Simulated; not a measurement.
# NaF (Villiaumite, Fm-3m): converging a phonon calculation, part 3 of 3

How do the frequencies of NaF (Villiaumite, Fm-3m) move with q mesh, k mesh and cutoff?

DFT PBEsol, scalar-relativistic, plane waves, PAW.

So far. Step 11 (Another k mesh, q mesh 2×2×2): The highest optical mode at the zone centre (no LO-TO term) is 239.3 cm⁻¹, +0.0 cm⁻¹ against the base run. Step 12 (Another k mesh, k-mesh 12×12×12, q mesh 2×2×2): The highest optical mode at the zone centre (no LO-TO term) is 239.3 cm⁻¹, +0.0 cm⁻¹ against the base run. The relaxed cell has a = 4.629 Å (conventional setting).

## (13) Comparing the runs

Times are for 4 threads of Arm Neoverse V1, shared host. Results by setting:

| no. | k-mesh | lowest mode on the q mesh (acoustic modes at Γ apart) (cm⁻¹) | highest frequency on the path or at a solved wavevector (cm⁻¹) | time | memory (GiB) |
| --- | --- | --- | --- | --- | --- |
| 1 | 6×6×6 | 141.2 | 400.5 | 4.2 s | 0.38 |
| 2 | 8×8×8 | 141.2 | 400.5 | 7.1 s | 0.41 |
| 3 | 12×12×12 | 141.2 | 400.5 | 18 s | 0.59 |

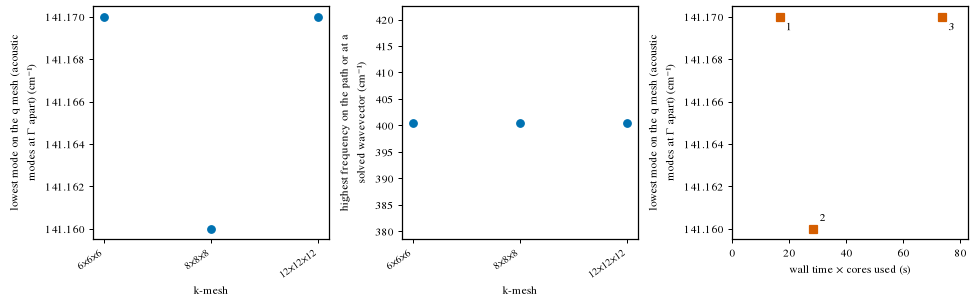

The series as plots; the last panel sets the first result against cost, with the runs numbered as in the table.

The phonon density of states has structure finer than the step of the table below, so its rows give means over 25 cm⁻¹, whole bins alone (the curve runs from 2.5 to 402 cm⁻¹). Peaks (cm⁻¹: height): 6×6×6 = 12×12×12 167.5: 0.0366, 247.5: 0.0575, 257.5: 0.0528; 8×8×8 167.5: 0.0366, 247.5: 0.0575, 257.5: 0.0529.

The runs together. Table of phonon density of states by wavenumber; means over each step; values in 1/cm⁻¹/cell:

| wavenumber (cm⁻¹) | 6×6×6 = 12×12×12 | 8×8×8 |
| --- | --- | --- |
| 25 | 2.9e-4 | 2.9e-4 |
| 50 | 0.00122 | 0.00122 |
| 75 | 0.00297 | 0.00297 |
| 100 | 0.00605 | 0.00605 |
| 125 | 0.0123 | 0.0123 |
| 150 | 0.0257 | 0.0257 |
| 175 | 0.0273 | 0.0273 |
| 200 | 0.0281 | 0.0281 |
| 225 | 0.0396 | 0.0396 |
| 250 | 0.0503 | 0.0503 |
| 275 | 0.0204 | 0.0204 |
| 300 | 0.00945 | 0.00945 |
| 325 | 0.00691 | 0.00691 |
| 350 | 0.00516 | 0.00516 |
| 375 | 0.00343 | 0.00343 |

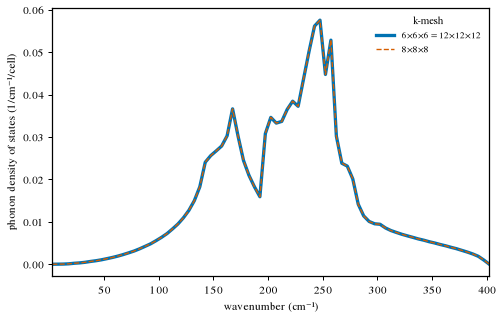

Phonon density of states against wavenumber.

The runs together, line C_V. C_V, 6×6×6 = 8×8×8 = 12×12×12 against temperature:

| temperature (K) | C_V, 6×6×6 = 8×8×8 = 12×12×12 (J/mol-atom/K) |
| --- | --- |
| 0 | 0 |
| 50 | 3.15 |
| 100 | 12.0 |
| 150 | 17.4 |
| 200 | 20.2 |
| 250 | 21.8 |
| 300 | 22.7 |
| 350 | 23.2 |
| 400 | 23.6 |
| 450 | 23.9 |
| 500 | 24.1 |
| 550 | 24.2 |
| 600 | 24.3 |
| 650 | 24.4 |
| 700 | 24.5 |
| 750 | 24.6 |
| 800 | 24.6 |
| 850 | 24.6 |
| 900 | 24.7 |
| 950 | 24.7 |
| 1000 | 24.7 |

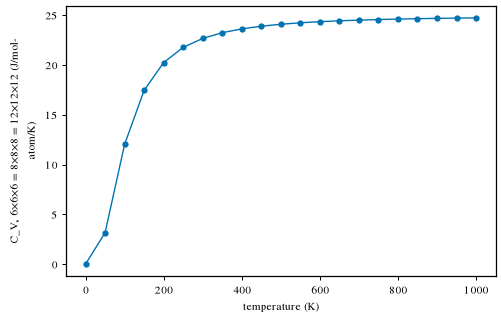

C_V, 6×6×6 = 8×8×8 = 12×12×12, plotted against temperature.

## (14) Another cutoff, cutoff 170 eV, q mesh 2×2×2

The cutoff is set to 170 eV on a small fixed q mesh.

input.yaml reads:

```yaml
crystal:
  lattice:
    - [0.0, 2.3145907857, 2.3145907857]
    - [2.3145907857, 0.0, 2.3145907857]
    - [2.3145907857, 2.3145907857, 0.0]
  atoms:
    - { symbol: Na, position: [0.0, 0.0, 0.0] }
    - { symbol: F, position: [0.5, 0.5, 0.5] }
kpoints:
  mp_grid: { grid: [8, 8, 8] }
hamiltonian:
  xc: pbesol
scf:
  occupations: { method: fixed }
output:
  eigenvalues: true
phonons:
  method: dfpt
  qmesh: [2, 2, 2]
  temperatures: { t_max: 1000, t_step: 50 }
  qpath:
    path:
      - [[0.0, 0.0, 0.0], [0.5, 0.0, 0.5], [0.625, 0.25, 0.625]]
      - [[0.375, 0.375, 0.75], [0.0, 0.0, 0.0], [0.5, 0.5, 0.5], [0.5, 0.25, 0.75], [0.5, 0.0, 0.5]]
    npoints: 10
basis:
  ecutwfc: 170
```

Started as:

```
> dft run input.yaml --threads 4 --pin off --max-ram 7168MiB --backend cpu --events-out ev --progress --plain --runs-dir out
```

Numbers of over 12 decimals in the logs are rounded to 6 here.

The log of the run:

```text
Warning: basis.ecutwfc = 170 eV is below the records' recommended 420 eV, and the density's cutoff is lower with it unless basis.ecutrho_ratio is high enough to keep the records' density cutoff: compare with a run at a higher cutoff
[...]
Crystal: 2 atoms, lattice volume = 24.800 Å³
Basis set: ecut = 170 eV, 137 PW (Γ), exchange–correlation on 30×30×30 points (8 copies of the dense FFT grid, shifted against one another)
Bands: 12, of which v1, the nominal top of the filled ones, is band 8 counted from 1 (7 counted from 0)
Symmetry: 48 space group operations
k-points: 29 of 512
[...]
SCF iter   1: F=—  HF=-2254.189747 eV  |F-HF|=—  |Δ(HF+E_count)|=         —  Δρ=3.45e-1  dr2=1.22e1  ethr=1.77e-3  ⟨swp⟩=3.1  Hψ=1653  notcnv=0  defer=54
[...]
SCF iter   8: F=-2248.929243 eV  HF=-2248.929243 eV  |F-HF|=4.55e-13  |Δ(HF+E_count)|=  6.91e-11  Δρ=4.40e-8  dr2=4.58e-13  ethr=1.00e-12  ⟨swp⟩=5.7  Hψ=1637  notcnv=0
SCF 1 converged in 8 iterations: F = -2248.929243 eV  dr2 = 4.58e-13
[...]
k-points: 59 of 512 (irreducible under 8 space group operations, time reversal used)
[...]
SCF iter   2: F=-2248.929243 eV  HF=-2248.929243 eV  |F-HF|=0.00e0  |Δ(HF+E_count)|=  2.40e-10  Δρ=1.66e-8  dr2=3.60e-14  ethr=1.00e-12  ⟨swp⟩=4.6  Hψ=2367  notcnv=0
SCF 2 converged in 2 iterations: F = -2248.929243 eV  dr2 = 3.60e-14
[...]
SCF converged after 8 iterations
Free energy (F): -2248.929243 eV
[...]
Internal energy: -2248.929243 eV  (E = F + TS)
E sigma→0 (E₀):  -2248.929243 eV
Fermi energy:    0.475305 eV
[...]
--- Band table (eV; the first three rows and the last of 29) ---
  k-point 0: bands = [... 4 lower, -20.0552, -0.1105, -0.1105, -0.1105, 6.6752, 20.0555, 20.0555, 20.0555]
  k-point 1: bands = [... 4 lower, -19.6182, 0.2685, 0.2685, 0.3113, 7.3546, 18.2572, 20.3176, 20.3176]
  k-point 2: bands = [... 4 lower, -19.8631, -0.8124, 0.0809, 0.0809, 8.6291, 16.1323, 20.9214, 20.9214]
  k-point 28: bands = [... 4 lower, -19.2032, 0.2761, 0.2761, 0.4712, 14.7441, 14.7441, 16.3884, 17.8260]
[...]
ASR residual: 2.436e-1 → 0.000e0 eV/Å²; symmetrization residual: 2.389e-6 eV/Å²
  ASR residual per site (eV/Å²): 2.44e-1 1.05e-1
  Γ frequencies (cm⁻¹): 0.00 0.00 0.00 234.40 234.40 234.40
  Unit cell's response to a homogeneous field, on a k mesh of 8×8×8: 1 representative field direction (Σ response iterations 6)
  ε∞ (high-frequency dielectric tensor):
        1.912027     0.000000    -0.000000
        0.000000     1.912027    -0.000000
       -0.000000     0.000000     1.912027
  ε⁰ (static dielectric tensor): not given — the deck does not say what the cell's rigid motions are, and on a molecule in a box or a wire the rigid rotations would enter the sum over the modes at Γ. For a crystal or a slab, whose only rigid motions are the translations, set phonons.rigid_motions: translations.
  Born effective charges Z* (e; rows j = field, columns β = displacement):
    site 0:
         1.01219    0.00000   -0.00000
         0.00000    1.01219    0.00000
         0.00000   -0.00000    1.01219
    site 1:
        -1.01219   -0.00000    0.00000
         0.00000   -1.01219   -0.00000
         0.00000    0.00000   -1.01219
  Z* charge neutrality: 3.507e-3 e pre-enforcement
[...]
optical modes at Γ without the LO–TO term, one row a degenerate level:
      ω (cm⁻¹)  modes    IR ((D/Å)²/amu)
        234.40      3             6.8169
  optical modes at Γ + LO–TO along q̂ = [1.0000, 0.0000, 0.0000]:
      ω (cm⁻¹)  modes    IR ((D/Å)²/amu)
        234.40      2             4.5446
        396.42      1             2.2723
  optical modes at Γ + LO–TO along q̂ = [0.0000, 1.0000, 0.0000]:
      ω (cm⁻¹)  modes    IR ((D/Å)²/amu)
        234.40      2             4.5446
        396.42      1             2.2723
  optical modes at Γ + LO–TO along q̂ = [0.0000, 0.0000, 1.0000]:
      ω (cm⁻¹)  modes    IR ((D/Å)²/amu)
        234.40      2             4.5446
        396.42      1             2.2723
--- Phonons (arbitrary-q DFPT): 3 irreducible q on the 2×2×2 mesh ---
[...]
interpolated dispersion: 63 rows × 6 modes
[...]
zero-point energy: 0.067315 eV/cell   skipped modes (ω ≤ 0): 363, of them read as no rigid motion or as one in doubt: 360 (9.030e-1 modes/cell left out, lowest -64.56 cm⁻¹)   left out of the sums: 1.51e-1 of the cell's modes: C_V's classical limit lies that fraction below 3 k_B per atom; for a crystal, a wire or a layer, F and S can be off by more, and a phonons.interpolated_qmesh denser along its periods is the remedy for the sampling
```

Wall time 3.5 s (4 threads of Arm Neoverse V1, shared host); peak memory 0.35 GiB.

The run finished; it serves as a test, and its numbers are not taken as the result.

## (15) Another cutoff, cutoff 230 eV, q mesh 2×2×2

The cutoff is set to 230 eV on a small fixed q mesh.

Changes to input.yaml since step 14:

```diff
@@ -26,2 +26,2 @@
 basis:
-  ecutwfc: 170
+  ecutwfc: 230
```

The log of the run:

```text
[...]
Crystal: 2 atoms, lattice volume = 24.800 Å³
Basis set: ecut = 230 eV, 181 PW (Γ), exchange–correlation on 36×36×36 points (8 copies of the dense FFT grid, shifted against one another)
Bands: 12, of which v1, the nominal top of the filled ones, is band 8 counted from 1 (7 counted from 0)
Symmetry: 48 space group operations
k-points: 29 of 512
[...]
SCF iter   1: F=—  HF=-2273.399721 eV  |F-HF|=—  |Δ(HF+E_count)|=         —  Δρ=1.25e-1  dr2=1.28e0  ethr=1.77e-3  ⟨swp⟩=3.7  Hψ=1721  notcnv=0  defer=51
[...]
SCF iter   8: F=-2272.950857 eV  HF=-2272.950857 eV  |F-HF|=9.09e-13  |Δ(HF+E_count)|=  5.87e-11  Δρ=9.76e-8  dr2=1.66e-12  ethr=1.00e-12  ⟨swp⟩=4.3  Hψ=1876  notcnv=0
SCF 1 converged in 8 iterations: F = -2272.950857 eV  dr2 = 1.66e-12
[...]
k-points: 59 of 512 (irreducible under 8 space group operations, time reversal used)
[...]
SCF iter   2: F=-2272.950857 eV  HF=-2272.950857 eV  |F-HF|=4.55e-13  |Δ(HF+E_count)|=  3.86e-10  Δρ=5.42e-8  dr2=3.08e-13  ethr=1.00e-12  ⟨swp⟩=5.0  Hψ=2528  notcnv=0
SCF 2 converged in 2 iterations: F = -2272.950857 eV  dr2 = 3.08e-13
[...]
SCF converged after 8 iterations
Free energy (F): -2272.950857 eV
[...]
Internal energy: -2272.950857 eV  (E = F + TS)
E sigma→0 (E₀):  -2272.950857 eV
Fermi energy:    1.119366 eV
[...]
--- Band table (eV; the first three rows and the last of 29) ---
  k-point 0: bands = [... 4 lower, -18.1830, 1.1179, 1.1179, 1.1179, 7.0473, 19.8626, 19.8626, 19.8626]
  k-point 1: bands = [... 4 lower, -18.0528, 0.9495, 1.1194, 1.1194, 7.6142, 18.1327, 20.1086, 20.1086]
  k-point 2: bands = [... 4 lower, -17.9313, -0.1646, 0.9000, 0.9000, 8.9146, 15.9928, 20.6554, 20.6554]
  k-point 28: bands = [... 4 lower, -17.9833, -0.1408, -0.1408, 0.3592, 14.0255, 14.0255, 16.1759, 17.6990]
[...]
ASR residual: 4.689e-4 → 0.000e0 eV/Å²; symmetrization residual: 1.633e-6 eV/Å²
  ASR residual per site (eV/Å²): 1.85e-4 4.69e-4
  Γ frequencies (cm⁻¹): 0.00 0.00 0.00 159.25 159.25 159.25
[...]
ε∞ (high-frequency dielectric tensor):
        1.882604    -0.000000     0.000000
        0.000000     1.882604    -0.000000
        0.000000     0.000000     1.882604
[...]
Born effective charges Z* (e; rows j = field, columns β = displacement):
    site 0:
         1.01714    0.00000   -0.00000
        -0.00000    1.01714   -0.00000
        -0.00000   -0.00000    1.01714
    site 1:
        -1.01714   -0.00000    0.00000
         0.00000   -1.01714    0.00000
         0.00000    0.00000   -1.01714
  Z* charge neutrality: 1.626e-5 e pre-enforcement
[...]
optical modes at Γ without the LO–TO term, one row a degenerate level:
      ω (cm⁻¹)  modes    IR ((D/Å)²/amu)
        159.25      3             6.8837
  optical modes at Γ + LO–TO along q̂ = [1.0000, 0.0000, 0.0000]:
      ω (cm⁻¹)  modes    IR ((D/Å)²/amu)
        159.25      2             4.5892
        360.81      1             2.2946
  optical modes at Γ + LO–TO along q̂ = [0.0000, 1.0000, 0.0000]:
      ω (cm⁻¹)  modes    IR ((D/Å)²/amu)
        159.25      2             4.5892
        360.81      1             2.2946
  optical modes at Γ + LO–TO along q̂ = [0.0000, 0.0000, 1.0000]:
      ω (cm⁻¹)  modes    IR ((D/Å)²/amu)
        159.25      2             4.5892
        360.81      1             2.2946
--- Phonons (arbitrary-q DFPT): 3 irreducible q on the 2×2×2 mesh ---
[...]
interpolated dispersion: 63 rows × 6 modes
[...]
```

The job ended after 4.6 s (4 threads; peak memory 0.36 GiB).

The run finished; it serves as a test, and its numbers are not taken as the result.

## (16) Another cutoff, cutoff 290 eV, q mesh 2×2×2

The cutoff is set to 290 eV on a small fixed q mesh.

Changes to input.yaml since step 15:

```diff
@@ -26,2 +26,2 @@
 basis:
-  ecutwfc: 230
+  ecutwfc: 290
```

The log of the run:

```text
[...]
Crystal: 2 atoms, lattice volume = 24.800 Å³
Basis set: ecut = 290 eV, 283 PW (Γ), exchange–correlation on 40×40×40 points (8 copies of the dense FFT grid, shifted against one another)
Bands: 12, of which v1, the nominal top of the filled ones, is band 8 counted from 1 (7 counted from 0)
Symmetry: 48 space group operations
k-points: 29 of 512
[...]
SCF iter   1: F=—  HF=-2277.999066 eV  |F-HF|=—  |Δ(HF+E_count)|=         —  Δρ=4.17e-2  dr2=1.42e-1  ethr=1.77e-3  ⟨swp⟩=4.1  Hψ=1730  notcnv=0  defer=55
[...]
SCF iter   7: F=-2277.959552 eV  HF=-2277.959552 eV  |F-HF|=1.32e-11  |Δ(HF+E_count)|=  2.75e-10  Δρ=2.33e-7  dr2=3.24e-12  ethr=1.00e-12  ⟨swp⟩=5.3  Hψ=1997  notcnv=0
SCF 1 converged in 7 iterations: F = -2277.959552 eV  dr2 = 3.24e-12
[...]
k-points: 59 of 512 (irreducible under 8 space group operations, time reversal used)
[...]
SCF iter   2: F=-2277.959552 eV  HF=-2277.959552 eV  |F-HF|=9.09e-13  |Δ(HF+E_count)|=   2.10e-9  Δρ=1.83e-7  dr2=4.86e-12  ethr=1.00e-12  ⟨swp⟩=6.3  Hψ=3028  notcnv=0
SCF 2 converged in 2 iterations: F = -2277.959552 eV  dr2 = 4.86e-12
[...]
SCF converged after 7 iterations
Free energy (F): -2277.959552 eV
[...]
Internal energy: -2277.959552 eV  (E = F + TS)
E sigma→0 (E₀):  -2277.959552 eV
Fermi energy:    0.892060 eV
[...]
--- Band table (eV; the first three rows and the last of 29) ---
  k-point 0: bands = [... 4 lower, -17.8888, 0.8921, 0.8921, 0.8921, 7.1291, 19.8337, 19.8337, 19.8337]
  k-point 1: bands = [... 4 lower, -17.7121, 0.6041, 0.8689, 0.8689, 7.6787, 18.0656, 20.0730, 20.0730]
  k-point 2: bands = [... 4 lower, -17.4604, -0.0326, 0.7479, 0.7479, 8.9960, 15.9616, 20.6048, 20.6048]
  k-point 28: bands = [... 4 lower, -17.4997, 0.0172, 0.0172, 0.3370, 14.0265, 14.0265, 16.1409, 17.7454]
[...]
ASR residual: 1.680e-4 → 0.000e0 eV/Å²; symmetrization residual: 4.395e-6 eV/Å²
  ASR residual per site (eV/Å²): 1.68e-4 1.04e-4
  Γ frequencies (cm⁻¹): 0.00 0.00 0.00 241.43 241.43 241.43
[...]
ε∞ (high-frequency dielectric tensor):
        1.887283    -0.000000     0.000000
        0.000000     1.887283    -0.000000
        0.000000     0.000000     1.887283
[...]
Born effective charges Z* (e; rows j = field, columns β = displacement):
    site 0:
         1.00842   -0.00000    0.00000
         0.00000    1.00842    0.00000
         0.00000   -0.00000    1.00842
    site 1:
        -1.00842    0.00000    0.00000
         0.00000   -1.00842   -0.00000
         0.00000    0.00000   -1.00842
  Z* charge neutrality: 8.681e-6 e pre-enforcement
[...]
optical modes at Γ without the LO–TO term, one row a degenerate level:
      ω (cm⁻¹)  modes    IR ((D/Å)²/amu)
        241.43      3             6.7661
  optical modes at Γ + LO–TO along q̂ = [1.0000, 0.0000, 0.0000]:
      ω (cm⁻¹)  modes    IR ((D/Å)²/amu)
        241.43      2             4.5107
        401.33      1             2.2554
  optical modes at Γ + LO–TO along q̂ = [0.0000, 1.0000, 0.0000]:
      ω (cm⁻¹)  modes    IR ((D/Å)²/amu)
        241.43      2             4.5107
        401.33      1             2.2554
  optical modes at Γ + LO–TO along q̂ = [0.0000, 0.0000, 1.0000]:
      ω (cm⁻¹)  modes    IR ((D/Å)²/amu)
        241.43      2             4.5107
        401.33      1             2.2554
--- Phonons (arbitrary-q DFPT): 3 irreducible q on the 2×2×2 mesh ---
[...]
interpolated dispersion: 63 rows × 6 modes
[...]
```

Wall time 5.2 s (4 threads); peak memory 0.39 GiB; 17 s of CPU time.

The run finished; it serves as a test, and its numbers are not taken as the result.

## (17) Another cutoff, cutoff 360 eV, q mesh 2×2×2

The cutoff is set to 360 eV on a small fixed q mesh.

Changes to input.yaml since step 16:

```diff
@@ -26,2 +26,2 @@
 basis:
-  ecutwfc: 290
+  ecutwfc: 360
```

The log of the run:

```text
[...]
Crystal: 2 atoms, lattice volume = 24.800 Å³
Basis set: ecut = 360 eV, 387 PW (Γ), exchange–correlation on 48×48×48 points (8 copies of the dense FFT grid, shifted against one another)
Bands: 12, of which v1, the nominal top of the filled ones, is band 8 counted from 1 (7 counted from 0)
Symmetry: 48 space group operations
k-points: 29 of 512
[...]
optical modes at Γ + LO–TO along q̂ = [0.0000, 1.0000, 0.0000]:
      ω (cm⁻¹)  modes    IR ((D/Å)²/amu)
        239.43      2             4.5446
        400.68      1             2.2723
  optical modes at Γ + LO–TO along q̂ = [0.0000, 0.0000, 1.0000]:
      ω (cm⁻¹)  modes    IR ((D/Å)²/amu)
        239.43      2             4.5446
        400.68      1             2.2723
--- Phonons (arbitrary-q DFPT): 3 irreducible q on the 2×2×2 mesh ---
[...]
interpolated dispersion: 63 rows × 6 modes
[...]
[key lines of the parts left out:]
SCF converged after 8 iterations
Free energy (F): -2278.844342 eV
Fermi energy:    0.944770 eV
```

Elapsed: 6.7 s, on 4 threads; peak memory 0.44 GiB.

Frequencies (cm⁻¹) solved at each irreducible wavevector; negative means imaginary. Frequencies by wavevector, by row:

| q in reciprocal lattice units | star | mode 1 | mode 2 | mode 3 | mode 4 | mode 5 | mode 6 |
| --- | --- | --- | --- | --- | --- | --- | --- |
| 0 0 0 | 1 | 0 | 0 | 0 | 239.4 | 239.4 | 239.4 |
| 0 0 -0.5 | 4 | 173.1 | 173.1 | 193.2 | 193.2 | 295.9 | 297.6 |
| 0 -0.5 -0.5 | 3 | 139.8 | 139.8 | 252 | 252.3 | 252.3 | 276.7 |

The highest optical mode at the zone centre (no LO-TO term) is 239.4 cm⁻¹, +0.1 cm⁻¹ against the base run.

## (18) Another cutoff, cutoff 550 eV, q mesh 2×2×2

The cutoff is set to 550 eV on a small fixed q mesh.

Changes to input.yaml since step 17:

```diff
@@ -26,2 +26,2 @@
 basis:
-  ecutwfc: 360
+  ecutwfc: 550
```

The log of the run:

```text
[...]
Crystal: 2 atoms, lattice volume = 24.800 Å³
Basis set: ecut = 550 eV, 725 PW (Γ), exchange–correlation on 54×54×54 points (8 copies of the dense FFT grid, shifted against one another)
Bands: 12, of which v1, the nominal top of the filled ones, is band 8 counted from 1 (7 counted from 0)
Symmetry: 48 space group operations
k-points: 29 of 512
[...]
optical modes at Γ + LO–TO along q̂ = [0.0000, 1.0000, 0.0000]:
      ω (cm⁻¹)  modes    IR ((D/Å)²/amu)
        239.54      2             4.5428
        400.55      1             2.2714
  optical modes at Γ + LO–TO along q̂ = [0.0000, 0.0000, 1.0000]:
      ω (cm⁻¹)  modes    IR ((D/Å)²/amu)
        239.54      2             4.5428
        400.55      1             2.2714
--- Phonons (arbitrary-q DFPT): 3 irreducible q on the 2×2×2 mesh ---
[...]
interpolated dispersion: 63 rows × 6 modes
[...]
[key lines of the parts left out:]
SCF converged after 8 iterations
Free energy (F): -2278.927689 eV
Fermi energy:    0.951372 eV
```

Elapsed: 11 s, on 4 threads; peak memory 0.51 GiB; 42 s of CPU time.

The highest optical mode at the zone centre (no LO-TO term) is 239.5 cm⁻¹, +0.2 cm⁻¹ against the base run.

## (19) Results

| Item | Value |
| --- | --- |
| mean frequency, q mesh 2×2×2 | 218 cm⁻¹ |
| mean frequency, q mesh 3×3×3 | 218 cm⁻¹ |
| mean frequency, q mesh 6×6×6 | 218 cm⁻¹ |
| highest optical mode at the zone centre (no LO-TO term), k-mesh 2×2×2 | 233 cm⁻¹ |
| highest optical mode at the zone centre (no LO-TO term), k-mesh 4×4×4 | 239 cm⁻¹ |
| highest optical mode at the zone centre (no LO-TO term), k-mesh 6×6×6 | 239 cm⁻¹ |
| highest optical mode at the zone centre (no LO-TO term), k-mesh 8×8×8 | 239 cm⁻¹ |
| highest optical mode at the zone centre (no LO-TO term), k-mesh 12×12×12 | 239 cm⁻¹ |
| highest optical mode at the zone centre (no LO-TO term), cutoff 170 eV | 234 cm⁻¹ |
| highest optical mode at the zone centre (no LO-TO term), cutoff 230 eV | 159 cm⁻¹ |
| highest optical mode at the zone centre (no LO-TO term), cutoff 290 eV | 241 cm⁻¹ |
| highest optical mode at the zone centre (no LO-TO term), cutoff 360 eV | 239 cm⁻¹ |
| highest optical mode at the zone centre (no LO-TO term), cutoff 550 eV | 240 cm⁻¹ |

Over the whole q mesh series, coarse runs included, the mean frequency runs from 217.8 to 218.2 cm⁻¹; from 2×2×2 on it stays within 0.4 cm⁻¹ of the finest run (6×6×6), against a tolerance of 2.2. The k mesh changes along this series too, so part of the change is its. Over the whole k mesh series, coarse runs included, the lowest mode on the q mesh (acoustic modes at Γ apart) runs from 132.6 to 141.2 cm⁻¹; from 4×4×4 on all solved modes stay within 0.1 cm⁻¹ of the finest run (12×12×12), against a tolerance of 3.0. Over the whole cutoff series, coarse runs included, the lowest mode on the q mesh (acoustic modes at Γ apart) runs from -61.1 to 142.1 cm⁻¹; the two finest runs still differ by up to 3.9 cm⁻¹ in a solved mode, so convergence is not shown. All runs share the cell relaxed at the base settings, which is not exactly at rest under another k mesh or cutoff. These are harmonic frequencies at zero temperature: anharmonic shifts, linewidths and thermal expansion are left out.

[Logs are printed without paths, hosts, clocks, repeated set-up lines and the standing remarks that a program may print on its own settings, such as how far it seeks lower states.]

[Hosts, paths, dates, database ids (printed as entryN), source tags and the programs' standing remarks are cut or masked in the printed files.]
